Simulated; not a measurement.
**C₂H₇BFN: single points with varied inputs**

How do the results and run time of C₂H₇BFN respond when the settings are drawn wide?

The runs use an electronic-structure code, Gaussian basis; the settings change from run to run.

**1. The geometry**

The geometry comes from an earlier relaxation with PBE0-D4 in a triple-zeta def2 set; it is a stationary point, not always the lowest conformer.

SMILES `CN(C)BF`, 12 atoms, charge 0, spin multiplicity 1.

Atoms are counted from 1 here; the program's logs count them from 0.

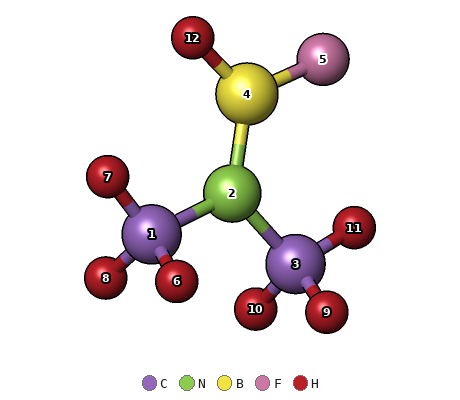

The structure; carbon purple, nitrogen green, boron yellow, fluorine pink, hydrogen red; atoms are numbered from 1 in the order of the file.

**2. wPBEh/def2-TZVP**

Set apart from the defaults: finite nuclei, relativity set to none.

The input, in.yaml:

```yaml
crystal:
  periodic: [false, false, false]
  atoms:
    - {symbol: C, position_ang: [-0.787818, 1.088536, 0.184436]}
    - {symbol: N, position_ang: [0.149100, 0.026473, -0.084248]}
    - {symbol: C, position_ang: [-0.238758, -1.261172, 0.441233]}
    - {symbol: B, position_ang: [1.326209, 0.239258, -0.793109]}
    - {symbol: F, position_ang: [2.166693, -0.781327, -1.017897]}
    - {symbol: H, position_ang: [-0.925399, 1.228399, 1.263029]}
    - {symbol: H, position_ang: [-0.423028, 2.022669, -0.241831]}
    - {symbol: H, position_ang: [-1.769243, 0.867034, -0.251025]}
    - {symbol: H, position_ang: [-0.350460, -1.219701, 1.530744]}
    - {symbol: H, position_ang: [-1.198177, -1.581299, 0.019053]}
    - {symbol: H, position_ang: [0.515517, -2.007061, 0.196679]}
    - {symbol: H, position_ang: [1.612163, 1.323093, -1.213065]}
basis:
  gaussian: {orbitals: def2-TZVP, nuclear_model: gaussian}
hamiltonian: {xc: {name: wPBEh}, pseudopotentials: {relativity: none}}
output: {forces: true}
```

On the command line:

```console
dft run in.yaml --threads 4 --pin off --events-out ev --progress --plain --max-ram 10444MiB
```

What it wrote, shortened:

```text
Functional definition: wPBEh
  name "wPBEh"
  cite "Heyd, Scuseria & Ernzerhof, J. Chem. Phys. 118, 8207 (2003) doi:10.1063/1.1564060"
  cite "Krukau, Vydrov, Izmaylov & Scuseria, J. Chem. Phys. 125, 224106 (2006) doi:10.1063/1.2404663"
  cite "Heyd & Scuseria, J. Chem. Phys. 120, 7274 (2004) doi:10.1063/1.1668634"
  cite "Ernzerhof & Perdew, J. Chem. Phys. 109, 3313 (1998) doi:10.1063/1.476928"
  cite "Perdew, Burke & Ernzerhof, Phys. Rev. Lett. 77, 3865 (1996) doi:10.1103/PhysRevLett.77.3865"
  parent pbe
[...]
1148 factors; their error is unknown
96 factors; integrals over basis functions are off by at most 3.8e-7 eV
[...]
mean field -7069.32671766 eV, -259.7929651124 hartree, gradient 5.0e-5 eV, S^2 0.000000; 0 other end points of the search recorded, 0 dependent functions left out
[...]
reference -7069.32676137 eV, -259.7929667186 hartree; 20, 20 occupied and 177, 177 virtual orbitals, 1148 factors
Total energy: -7069.32676137 eV, -259.7929667186 hartree
Atom 0 at    -0.787818     1.088536     0.184436 Å, force    -0.011391     0.014115     0.002525 eV/Å
Atom 1 at     0.149100     0.026473    -0.084248 Å, force     0.006227     0.004399    -0.005177 eV/Å
Atom 2 at    -0.238758    -1.261172     0.441233 Å, force    -0.003399    -0.016614     0.006804 eV/Å
Atom 3 at     1.326209     0.239258    -0.793109 Å, force    -0.017539     0.039741     0.000135 eV/Å
Atom 4 at     2.166693    -0.781327    -1.017897 Å, force     0.031350    -0.029583    -0.010558 eV/Å
Atom 5 at    -0.925399     1.228399     1.263029 Å, force    -0.001491     0.001490    -0.006508 eV/Å
Atom 6 at    -0.423028     2.022669    -0.241831 Å, force    -0.005770    -0.004534     0.004139 eV/Å
Atom 7 at    -1.769243     0.867034    -0.251025 Å, force     0.004075     0.003963     0.004413 eV/Å
Atom 8 at    -0.350460    -1.219701     1.530744 Å, force    -0.001063    -0.003420    -0.005943 eV/Å
Atom 9 at    -1.198177    -1.581299     0.019053 Å, force     0.005102    -0.000532     0.003975 eV/Å
Atom 10 at     0.515517    -2.007061     0.196679 Å, force    -0.006197     0.003411     0.002910 eV/Å
Atom 11 at     1.612163     1.323093    -1.213065 Å, force     0.000095    -0.012436     0.003287 eV/Å
Dipole moment:    -0.434629     0.075580     0.224687 e Å
```

Wall time 1.9 s (4 threads of Intel Xeon 6975P-C, shared host).

Largest force 0.044 eV/Å, dipole 2.38 D.

**3. B97/x2c-TZVPPall**

Set apart from the defaults: the search for lower states set to full.

in.yaml, as its differences from that of step 2:

```diff
@@ -16,4 +16,5 @@
 basis:
-  gaussian: {orbitals: def2-TZVP, nuclear_model: gaussian}
-hamiltonian: {xc: {name: wPBEh}, pseudopotentials: {relativity: none}}
+  gaussian: {orbitals: x2c-TZVPPall}
+hamiltonian: {xc: {name: B97}}
+scf: {lower_state_search: full}
 output: {forces: true}
```

Launched as before.

What it wrote:

```text
Functional definition: B97
  name "B97"
  cite "Becke, J. Chem. Phys. 107, 8554 (1997) doi:10.1063/1.475007"
  parameter cx = 0.1943
  parameter cx0 = 0.8094
  parameter cx1 = 0.5073
  parameter cx2 = 0.7481
  parameter css0 = 0.1737
  parameter css1 = 2.3487
  parameter css2 = -2.4868
  parameter cos0 = 0.9454
  parameter cos1 = 0.7471
  parameter cos2 = -4.5961
  exchange = spin_sum(e_x_unif_s*poly(b97_u_x, cx0, cx1, cx2)) + cx*exact_x
  correlation = spin_sum(e_c_pw_same_spin*poly(b97_u_same, css0, css1, css2))
      + integral(e_c_pw_opposite_spin*poly(b97_u_opposite, cos0, cos1, cos2))
1254 factors; their error is unknown
mean field evaluation 1: about -7069.8671 eV, gradient 6.5e1 eV
mean field evaluation 2: about -7059.9897 eV, gradient 9.1e1 eV
mean field evaluation 4: about -7078.6347 eV, gradient 5.1e0 eV
mean field evaluation 8: about -7078.6772 eV, gradient 1.9e-1 eV
mean field evaluation 16: about -7078.6758 eV, gradient 6.3e-4 eV
mean field -7078.67579900 eV, -260.1365375146 hartree, gradient 2.0e-5 eV, S^2 0.000000; 0 other end points of the search recorded, 0 dependent functions left out
the calculation of the forces begins
reference -7078.67582684 eV, -260.1365385376 hartree; 20, 20 occupied and 233, 233 virtual orbitals, 1254 factors
Total energy: -7078.67582684 eV, -260.1365385376 hartree
Relativity: scalar
Atom 0 at    -0.787818     1.088536     0.184436 Å, force    -0.196110     0.251619     0.048836 eV/Å
Atom 1 at     0.149100     0.026473    -0.084248 Å, force     0.088703     0.034130    -0.058342 eV/Å
Atom 2 at    -0.238758    -1.261172     0.441233 Å, force    -0.069994    -0.298325     0.111469 eV/Å
Atom 3 at     1.326209     0.239258    -0.793109 Å, force     0.064537     0.252885    -0.096880 eV/Å
Atom 4 at     2.166693    -0.781327    -1.017897 Å, force     0.208144    -0.184801    -0.072087 eV/Å
Atom 5 at    -0.925399     1.228399     1.263029 Å, force    -0.013295     0.014348     0.026611 eV/Å
Atom 6 at    -0.423028     2.022669    -0.241831 Å, force    -0.011862     0.022767     0.001026 eV/Å
Atom 7 at    -1.769243     0.867034    -0.251025 Å, force    -0.031879     0.006457    -0.005779 eV/Å
Atom 8 at    -0.350460    -1.219701     1.530744 Å, force    -0.007471    -0.012724     0.029766 eV/Å
Atom 9 at    -1.198177    -1.581299     0.019053 Å, force    -0.025709    -0.020288    -0.003871 eV/Å
Atom 10 at     0.515517    -2.007061     0.196679 Å, force    -0.006285    -0.022811     0.009205 eV/Å
Atom 11 at     1.612163     1.323093    -1.213065 Å, force     0.001222    -0.043256     0.010046 eV/Å
Dipole moment:    -0.429064     0.069994     0.222920 e Å
```

Wall time 4.2 s (4 threads of Intel Xeon 6975P-C, shared host); peak memory 0.72 GiB.

Largest force 0.326 eV/Å, dipole 2.35 D.

**4. PBE/def2-mTZVP**

This run has density fitting with cc-pVTZ-jkfit, D3(BJ) with three-body dispersion, high accuracy.

in.yaml, as its differences from that of step 3:

```diff
@@ -16,5 +16,5 @@
 basis:
-  gaussian: {orbitals: x2c-TZVPPall}
-hamiltonian: {xc: {name: B97}}
-scf: {lower_state_search: full}
+  gaussian: {orbitals: def2-mTZVP, fitting: {mean_field: cc-pVTZ-jkfit}}
+hamiltonian: {xc: {name: PBE}, dispersion: d3bjatm}
+accuracy: high
 output: {forces: true}
```

The command is unchanged.

What it wrote, shortened:

```text
Functional definition: PBE
  name "PBE"
  cite "Perdew, Burke & Ernzerhof, Phys. Rev. Lett. 77, 3865 (1996) doi:10.1103/PhysRevLett.77.3865"
  parent pbe
[...]
605 factors; integrals over basis functions are off by at most 2.3e-1 eV
[...]
mean field -7067.50653080 eV, -259.7260744788 hartree, gradient 8.9e-8 eV, S^2 0.000000; 0 other end points of the search recorded, 0 dependent functions left out
[...]
reference -7067.50653519 eV, -259.7260746401 hartree; 20, 20 occupied and 96, 96 virtual orbitals, 605 factors
Total energy: -7067.71864537 eV, -259.7338695457 hartree
Atom 0 at    -0.787818     1.088536     0.184436 Å, force    -0.100648     0.109362     0.029628 eV/Å
Atom 1 at     0.149100     0.026473    -0.084248 Å, force    -0.006136     0.019838    -0.001927 eV/Å
Atom 2 at    -0.238758    -1.261172     0.441233 Å, force    -0.047193    -0.127871     0.057854 eV/Å
Atom 3 at     1.326209     0.239258    -0.793109 Å, force    -0.007833     0.441357    -0.101559 eV/Å
Atom 4 at     2.166693    -0.781327    -1.017897 Å, force     0.452921    -0.502862    -0.132611 eV/Å
Atom 5 at    -0.925399     1.228399     1.263029 Å, force    -0.047645     0.052874     0.247539 eV/Å
Atom 6 at    -0.423028     2.022669    -0.241831 Å, force     0.063534     0.219148    -0.087908 eV/Å
Atom 7 at    -1.769243     0.867034    -0.251025 Å, force    -0.238168    -0.028620    -0.093413 eV/Å
Atom 8 at    -0.350460    -1.219701     1.530744 Å, force    -0.032565    -0.016182     0.253173 eV/Å
Atom 9 at    -1.198177    -1.581299     0.019053 Å, force    -0.221342    -0.096462    -0.084461 eV/Å
Atom 10 at     0.515517    -2.007061     0.196679 Å, force     0.159394    -0.183960    -0.045088 eV/Å
Atom 11 at     1.612163     1.323093    -1.213065 Å, force     0.025681     0.113379    -0.041227 eV/Å
Dipole moment:    -0.441024     0.061519     0.231637 e Å
```

Wall time 1.2 s (4 threads of Intel Xeon 6975P-C, shared host).

Largest force 0.690 eV/Å, dipole 2.41 D.

**5. BCCD(T)/6-31G**

Set apart from the defaults: density fitting with cc-pVTZ-jkfit, 2 DIIS vectors, high accuracy.

in.yaml, as its differences from that of step 4:

```diff
@@ -16,5 +16,5 @@
 basis:
-  gaussian: {orbitals: def2-mTZVP, fitting: {mean_field: cc-pVTZ-jkfit}}
-hamiltonian: {xc: {name: PBE}, dispersion: d3bjatm}
+  gaussian: {orbitals: 6-31G, fitting: {mean_field: cc-pVTZ-jkfit}}
+hamiltonian: {xc: {name: HF}}
+correlation: {method: bccd_t, diis_vectors: 2}
 accuracy: high
-output: {forces: true}
```

Launched as before.

What it wrote, shortened:

```text
Functional definition: HF
  name "HF"
  cite "Fock, Z. Phys. 61, 126 (1930) doi:10.1007/BF01340294"
  parent pbe
[...]
605 factors; integrals over basis functions are off by at most 4.0e-3 eV
[...]
mean field -7030.89009765 eV, -258.3804453801 hartree, gradient 8.7e-9 eV, S^2 0.000000; 0 other end points of the search recorded, 0 dependent functions left out
5 core orbitals not correlated: weight in the atoms' cores, before any rotation towards them, 1.000 or more for the frozen orbitals, at most 0.000 for the correlated occupied ones
reference -7030.89009765 eV, -258.3804453801 hartree; 15, 15 occupied and 39, 39 virtual orbitals, 605 factors
second order -12.64255769 eV of doubles, -0.00000000 eV of singles
cycle   1  -13.16624233 eV  change   -5.2e-1 eV  update   9.7e-2
[...]
cycle  26  -13.71037695 eV  change  -2.3e-10 eV  update   2.1e-9
perturbative correction -0.33903000 eV, -0.0124591227 hartree
Total energy: -7044.93950460 eV, -258.8967515626 hartree
```

Run time: 1.4 s. Hardware: 4 threads of Intel Xeon 6975P-C, shared host.

**6. r2SCANh/6-31++G****

Options: charge -1, multiplicity 2, restricted open-shell orbitals, D4 dispersion.

in.yaml, as its differences from that of step 5:

```diff
@@ -16,5 +16,6 @@
 basis:
-  gaussian: {orbitals: 6-31G, fitting: {mean_field: cc-pVTZ-jkfit}}
-hamiltonian: {xc: {name: HF}}
-correlation: {method: bccd_t, diis_vectors: 2}
-accuracy: high
+  gaussian: {orbitals: "6-31++G**"}
+total_charge: -1
+magnetization: {spin_polarized: false, initial_magnetization: 1}
+hamiltonian: {xc: {name: r2SCANh}, dispersion: d4}
+output: {forces: true}
```

The command is unchanged.

What it wrote, shortened:

```text
Functional definition: r2SCANh
  name "r2SCANh"
  cite "Bursch, Neugebauer, Ehlert & Grimme, J. Chem. Phys. 156, 134105 (2022) doi:10.1063/5.0086040"
  cite "Furness, Kaplan, Ning, Perdew & Sun, J. Phys. Chem. Lett. 11, 8208 (2020) doi:10.1021/acs.jpclett.0c02405"
  cite "Furness, Kaplan, Ning, Perdew & Sun, J. Phys. Chem. Lett. 11, 9248 (2020) doi:10.1021/acs.jpclett.0c03077"
  parent r2scan
[...]
1223 factors; integrals over basis functions are off by at most 1.1e-3 eV
[...]
mean field -7069.37888328 eV, -259.7948821635 hartree, gradient 2.5e-5 eV, S^2 0.750000; 11 other end points of the search recorded, 0 dependent functions left out
[...]
reference -7069.37891612 eV, -259.7948833704 hartree; 21, 20 occupied and 116, 117 virtual orbitals, 1223 factors
Total energy: -7069.44231157 eV, -259.7972131100 hartree
[...]
Atom 2 at    -0.238758    -1.261172     0.441233 Å, force    -0.046580    -0.192476     0.072806 eV/Å
Atom 3 at     1.326209     0.239258    -0.793109 Å, force    -0.541483     0.457871     0.192591 eV/Å
Atom 4 at     2.166693    -0.781327    -1.017897 Å, force     0.514151    -0.485874    -0.170861 eV/Å
Atom 5 at    -0.925399     1.228399     1.263029 Å, force    -0.026397     0.001978     0.076441 eV/Å
Atom 6 at    -0.423028     2.022669    -0.241831 Å, force     0.014268     0.124283    -0.037633 eV/Å
Atom 7 at    -1.769243     0.867034    -0.251025 Å, force    -0.077404    -0.019844    -0.013938 eV/Å
Atom 8 at    -0.350460    -1.219701     1.530744 Å, force    -0.038676     0.013185     0.085132 eV/Å
Atom 9 at    -1.198177    -1.581299     0.019053 Å, force    -0.092633    -0.009742    -0.012607 eV/Å
Atom 10 at     0.515517    -2.007061     0.196679 Å, force     0.072945    -0.084668    -0.020555 eV/Å
Atom 11 at     1.612163     1.323093    -1.213065 Å, force     0.051292    -0.037776    -0.019236 eV/Å
Dipole moment:     1.353184    -0.127860    -0.725616 e Å
```

Run time: 14 s. Hardware: 4 threads of Intel Xeon 6975P-C, shared host; peak memory 0.54 GiB.

Largest force 0.735 eV/Å.

(Part 1 of 2 ends here.)
